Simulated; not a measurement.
Structure data:

```cif
data_structure
_symmetry_space_group_name_H-M 'P 1'
_symmetry_Int_Tables_number 1
_cell_length_a 6.3389
_cell_length_b 6.3389
_cell_length_c 5.3162
_cell_angle_alpha 90.000
_cell_angle_beta 90.000
_cell_angle_gamma 90.000
_cell_volume 213.62
loop_
_atom_site_label
_atom_site_type_symbol
_atom_site_fract_x
_atom_site_fract_y
_atom_site_fract_z
_atom_site_occupancy
Co1 Co 0.00000 0.00000 0.25000 1
Co2 Co 0.00000 0.00000 0.75000 1
Sn1 Sn 0.16610 0.66610 0.00000 1
Sn2 Sn 0.33390 0.16610 0.00000 1
Sn3 Sn 0.33390 0.83390 0.50000 1
Sn4 Sn 0.16610 0.33390 0.50000 1
Co3 Co 0.50000 0.50000 0.75000 1
Co4 Co 0.50000 0.50000 0.25000 1
Sn5 Sn 0.66610 0.16610 0.50000 1
Sn6 Sn 0.83390 0.66610 0.50000 1
Sn7 Sn 0.83390 0.33390 0.00000 1
Sn8 Sn 0.66610 0.83390 0.00000 1
```

**What crystal do these data define?**

Its composition is CoSn₂. It belongs to space group I4/mcm (No. 140) and has a body-centred tetragonal lattice. Atoms per cell: 12 (4 Co, 8 Sn). Counting contacts within bonding distance, the coordination numbers are Co 10 and Sn 7.

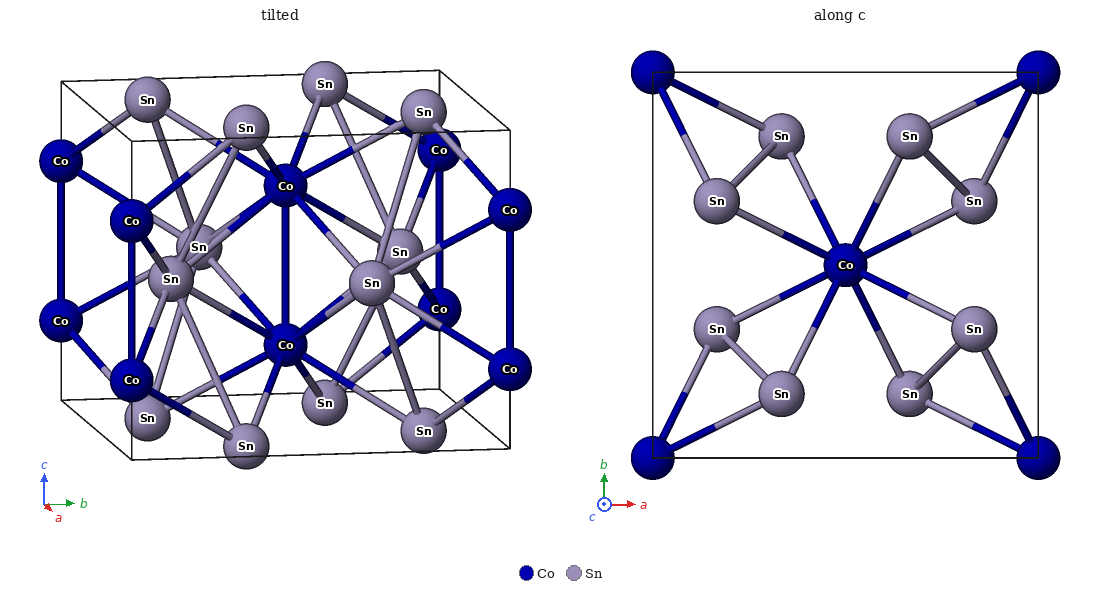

Drawn in the ball-and-stick manner and seen slightly off an axis and along the c axis. The lines enclose the conventional unit cell; boundary atoms appear with their images.

The model was built from a structure as deposited in the Crystallography Open Database. It was relaxed with DFT r2SCAN, scalar-relativistic, plane waves, PAW under a constraint or pressure on the cell, so some stress remains.

Time and hardware: the r2SCAN cell relaxation behind this (12 atoms in its input) took 9.3 min (wall time) on one thread of virtual AMD Turin (Zen 5), with a peak memory of 1.5 GiB. Command: `dft run input.yaml --threads 1 --pin off --max-ram 2560MiB --backend cpu --events-out ev --progress --plain --runs-dir out`. The host was shared, and the program was a development build.
